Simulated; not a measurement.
# Electron bands of WSe₂

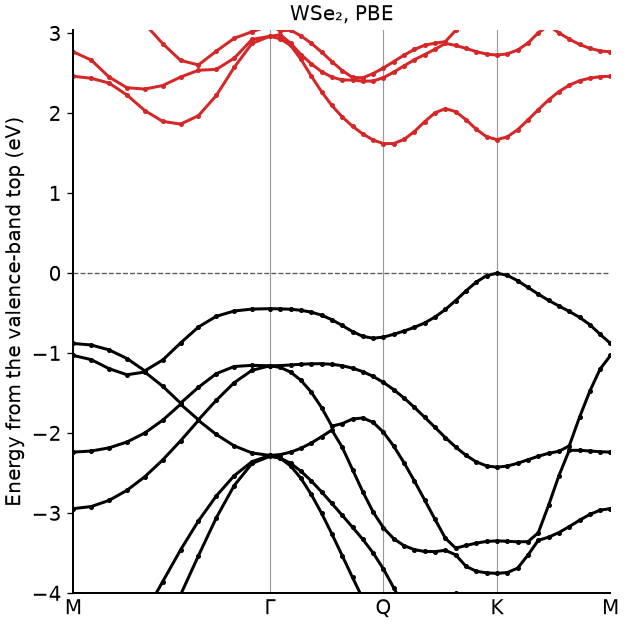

A single layer of WSe₂ with a hexagonal cell, 3.4 Å from its lowest to its highest nuclei, a = 3.290 Å in the plane. These bands were computed with PBE (a plane-wave cutoff of 1290 eV and 12 × 12 × 1 k-points). Dots are the computed points. Zero is the top of the valence band.

Along this path the valence-band top lies at K and the conduction-band bottom at Q. The gap between them is 1.62 eV and indirect; the smallest vertical gap is 1.67 eV, at K. Gaps from PBE tend to fall short of measured ones, often by a third or more. Spin–orbit coupling is left out.

Run time: 16 s on 4 threads of Intel Xeon at 2.60GHz (Ice Lake), shared host (SCF and bands, PBE, WSe2, 3 atoms, k-mesh 12×12×1, cutoff 1290 eV).
